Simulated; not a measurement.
# V_O in MgO (Fm-3m), charge +2, part 2 of 2

One charge state (+2) of a vacancy in MgO (Fm-3m), run in a cell of 54 host atoms with 1 O taken out.

Plane-wave PAW DFT, r2SCAN; relaxation and single points of a defect supercell at fixed charge in a uniform background.

So far: The structure; Relaxation, r2SCAN.

**3. Single point**

Level of this step: plane-wave PAW DFT, r2SCAN; single point of a charged defect supercell on the structure relaxed with r2SCAN; PAW set soft_1.

The relaxed structure is kept and the sampling changed to a 2×2×2 shifted mesh. This run also reports how far each state near the gap is spread.

The sampling is now a 2×2×2 shifted mesh.

Contents of qp2.point/input.yaml:

```yaml
crystal:
  checkpoint: "../qp2.relax.run"
  host: checkpoint
total_charge: 2
basis:
  ecutwfc: 500
  xc_grid: 2
hamiltonian:
  xc: r2scan
  pseudopotentials: { kind: paw, paw: { folder: soft_1 } }
kpoints:
  mp_grid: { grid: [2, 2, 2], shift: [0.5, 0.5, 0.5] }
scf:
  occupations: { method: fermi_dirac, width: 0.01 }
  max_iter: 60
output:
  forces: true
  eigenvalues: true
  charged_corrections:
    epsilon: 3.24
    static_epsilon: 10.37
    defect_position: [0.5, 0.5, 0.5]
  eigenstates: { localisation: true }
  populations: true
  band_densities: [{ bands: [v1, v1] }, { bands: [c1, c1] }]
  write_density: true
  write_potential: true
  volumetric_format: npy
checkpoint:
  read: "../qp2.relax.run"
  write: "../qp2.point.run"
  compress: false
  write_wavefunctions: false
  write_every: 100000
```

Started as:

```
$ dft run input.yaml --threads 4 --pin off --max-ram 7536MiB --backend cpu --events-out ev --progress --plain --runs-dir out
```

Numbers of over 12 decimals in the logs are rounded to 6 here.

The log of the run:

```text
[...]
crystal.checkpoint: the structure is that of <dir>, a `relax` run, at its step 5: its result, under r2scan at a charge of 2 e; 53 atoms read, 0 with a starting moment; crystal.structure_sha256 for this input is
[...]
Crystal: 53 atoms, lattice volume = 525.742 Å³
Basis set: ecut = 500 eV, 13371 PW (Γ), exchange–correlation on 144×144×144 points (8 copies of the dense FFT grid, shifted against one another)
Bands: 265, of which v1, the nominal top of the filled ones, is band 212 counted from 1 (211 counted from 0)
Symmetry: 1 space group operations
[...]
k-points: 4 of 8 (time reversal used)
[...]
SCF iter   7: F=-66900.679270 eV  HF=-66900.679270 eV  |F-HF|=2.63e-9  |Δ(HF+E_count)|=   4.42e-9  Δρ=1.35e-6  dr2=8.60e-9  dr2_τ=5.91e-10  ethr=2.36e-11  ⟨swp⟩=10.2  Hψ=6455  notcnv=0
SCF 1 converged in 7 iterations: F = -66900.679270 eV  dr2 = 8.60e-9
[...]
SCF converged after 7 iterations
Free energy (F): -66900.679270 eV
[...]
Internal energy: -66900.679270 eV  (E = F + TS)
E sigma→0 (E₀):  -66900.679270 eV
Fermi energy:    8.506209 eV
[...]
--- Forces (eV/Å), atoms counted from 1 ---
  atom   1  Mg     0.00054038     0.00137131     0.00012458
  atom   2  O     -0.00152769    -0.00266156    -0.00270707
  [... 7 atoms left out ...]
  atom  10  O      0.00828908    -0.01138557    -0.01211118
  [... 15 atoms left out ...]
  atom  26  O     -0.01070468    -0.00930483     0.00675216
  [... 1 atom left out ...]
  atom  28  Mg    -0.00402073    -0.00340994     0.03999871
  [... 2 atoms left out ...]
  atom  31  O     -0.00006305    -0.00402613     0.00384001
  atom  32  Mg    -0.00205415     0.03569699    -0.00398209
  atom  33  O      0.00986969    -0.00572597     0.00826978
  atom  34  Mg    -0.03776464     0.00340169     0.00246421
  [... 9 atoms left out ...]
  atom  44  Mg     0.03699755    -0.00503173    -0.00304940
  [... 1 atom left out ...]
  atom  46  Mg     0.00206842    -0.03592168     0.00258646
  [... 3 atoms left out ...]
  atom  50  Mg     0.00269214     0.00321125    -0.03714768
  [... 3 atoms left out ...]
  max |Σ_I F_I| component: 6.27e-3 eV/Å
--- Charged-cell corrections in eV (Makov–Payne, q = +2.000 e, ε = 3.240 of the electrons, 10.370 with the ions) ---
[...]
E_corr1          = +3.180915  (monopole, q²α_M/2εL)
  F Makov-Payne    = n/a  (the rows are of the electrons' constant alone; dft place-levels tells what screens the charge)
[...]
--- Band table (eV) ---
[...]
[... further k-points left out ...]
--- Löwdin populations: 53 sites ---
  site symbol       q [e]
     0     Mg      8.4236
     1      O      7.4033
  [... 7 atoms left out ...]
     9      O      7.3902
  [... 15 atoms left out ...]
    25      O      7.3902
  [... 1 atom left out ...]
    27     Mg      8.4517
  [... 2 atoms left out ...]
    30      O      7.3904
    31     Mg      8.4517
    32      O      7.3902
    33     Mg      8.4517
  [... 9 atoms left out ...]
    43     Mg      8.4517
  [... 1 atom left out ...]
    45     Mg      8.4517
  [... 3 atoms left out ...]
    49     Mg      8.4517
  [... 3 atoms left out ...]
  spilling = 0.008673 (of n_electrons = 424.000000)
--- Band densities, each state counted as filled ---
  window                                       electrons  max residual (eV)  cut levels
  bands: [v1, v1]                               2.000000            3.9e-10           1
  bands: [c1, c1]                               2.000000             4.8e-5           0
```

The job ended after 65 s (4 threads of Arm Neoverse V1, shared host; peak memory 3.5 GiB; 4.2 min of CPU time).

Under r2SCAN at a 2×2×2 shifted mesh the largest force component on this structure is 0.04 eV/Å.

From eigenstates.tsv, first k-point; energies on the run's zero. The participation number counts the atoms that a state is spread over, of 53; bands count from 0.

```csv
spin,band,energy (eV),occupation,participation,largest share on,share
both,206,6.586,2.00,22.6,O53,0.08
both,207,6.586,2.00,22.6,O53,0.08
both,208,6.710,2.00,24.6,O4,0.06
both,209,6.710,2.00,24.6,O20,0.06
both,210,6.949,2.00,26.4,O51,0.06
both,211,6.949,2.00,26.4,O47,0.06
both,212,10.056,0.00,14.0,Mg32,0.10
both,213,13.121,0.00,51.6,Mg32,0.02
both,214,14.340,0.00,37.1,Mg34,0.05
both,215,14.693,0.00,18.6,Mg34,0.11
both,216,14.693,0.00,18.6,Mg28,0.11
```

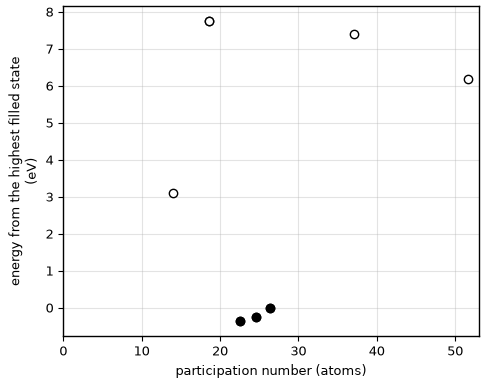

States next to the filling edge at the first k-point: energy against spread. Filled marks are occupied, open marks empty.

Under r2SCAN at the first k-point of a 2×2×2 shifted mesh, the highest filled state is spread over 26 of 53 atoms, and the lowest empty one, 3.11 eV above it, is spread over 14 of 53 atoms.

Löwdin populations of the atoms near the centre, and their excess over far atoms of the same element, which can also hold differences between inequivalent host sites (the log counts sites from 0):

```csv
atom,distance from the centre (Å),electrons,excess
Mg32,2.33,8.452,0.014
Mg50,2.33,8.452,0.014
Mg34,2.33,8.452,0.014
Mg44,2.34,8.452,0.014
Mg28,2.34,8.452,0.014
Mg46,2.34,8.452,0.014
O26,2.96,7.390,-0.019
O10,2.96,7.390,-0.019
```

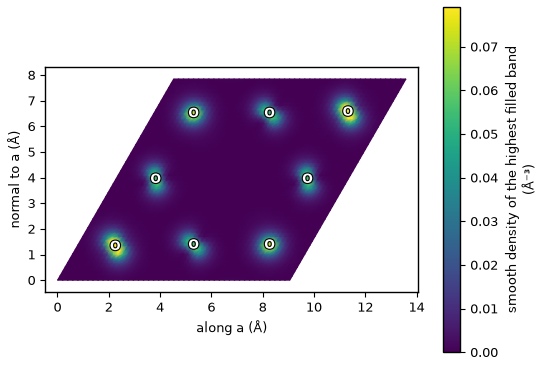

Smooth density of the highest filled band in the ac plane at fractional y = 0.500, through the centre, with atoms of O within 0.45 Å of it.

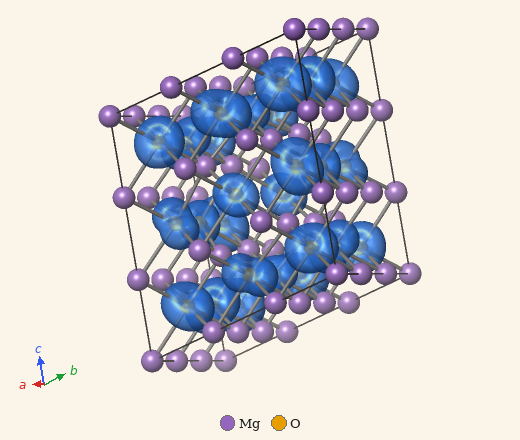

Surface of smooth density of the highest filled band = 0.0098 Å⁻³, which holds about 70 % of the integral of its size. Bonds to atoms that aren't drawn are left out.

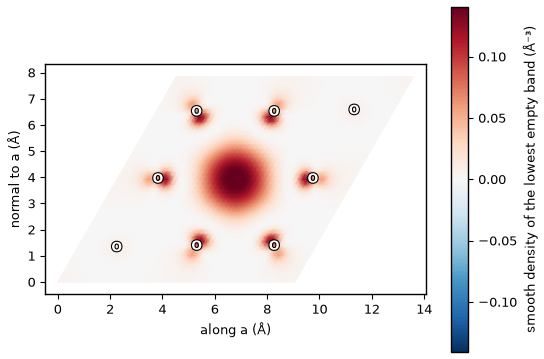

Smooth density of the lowest empty band in the ac plane at fractional y = 0.500, through the centre, with atoms of O within 0.45 Å of it.

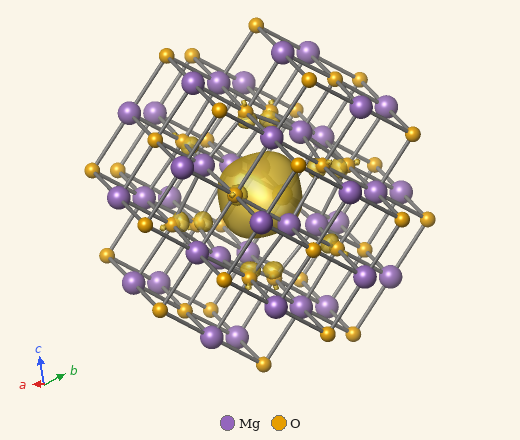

Surface of smooth density of the lowest empty band = 0.052 Å⁻³, which holds about 50 % of the integral of its size. Atoms within 5.5 Å of the centre are drawn.

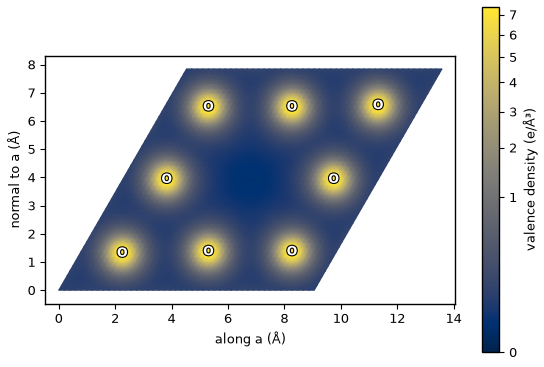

Valence density in the ac plane at fractional y = 0.500, through the centre, with atoms of O within 0.45 Å of it. It is the smooth field of the valence electrons, not physical close to the nuclei. The colour scale is stretched toward low values.

From the caveats of place-levels on the r2SCAN run of this state at a 2×2×2 shifted mesh, each cut to its opening words:

- charge +2: its alignment with the host at atomic sites is doubtful: the cell is too small to show whether the defect's potential has decayed: take a larger one

**4. Outcome**

```json
{"charge": "+2", "total moment": "none, the run has no spin polarisation", "energy gained in the first finished relaxation of this state as set up": "3.53 eV, from the randomly displaced start", "largest displacement from the ideal sites": "0.20 Å", "atoms nearest to the centre": "Mg 2.33, Mg 2.33, Mg 2.33, Mg 2.34, Mg 2.34, Mg 2.34 Å", "correction by place-levels, image charge and alignment (r2SCAN)": "0.67 eV", "highest filled state at the first k-point": "spread over 26 of 53 atoms", "lowest empty state at the first k-point": "3.11 eV above it, spread over 14 of 53 atoms"}
```

What this shows: At charge +2 the cell relaxes by 3.53 eV from its start (a figure that depends in part on that start) in its first finished relaxation; after the last one (r2SCAN) atoms stand up to 0.20 Å from the ideal sites; at the first k-point the highest filled state is spread over 26 of 53 atoms and the lowest empty one lies 3.11 eV above it. place-levels (r2SCAN) holds charge +2 at 0 μB, and puts (+2/+1) at 1.72 eV above the valence top, with a gap of 5.23 eV. The energy fell by 3.530 eV from the randomly displaced start; against the sites as typed, Mg28 ends farthest off, by 0.20 Å, once the mean shift is taken out. Against a neutral run at the same places, place-levels reads the difference in charge as narrow (0.80 Å where it is widest against the cell, wide from 1.28 Å); the carrier so read can be that of either run. Keep in mind: r2SCAN makes the gap too small and tends to spread out bound carriers.

[Logs are printed without paths, hosts, clocks, repeated set-up lines and the standing remarks that a program may print on its own settings, such as how far it seeks lower states.]

[Hosts, paths, dates, database ids (printed as entryN), source tags and the programs' standing remarks are cut or masked in the printed files.]

[A defect's name tells the site on which it was built; relaxed atoms can leave that site.]

[For some hosts the program warned that the k-mesh of the response run may be too coarse for force constants and the static dielectric constant; such warnings are not shown here.]
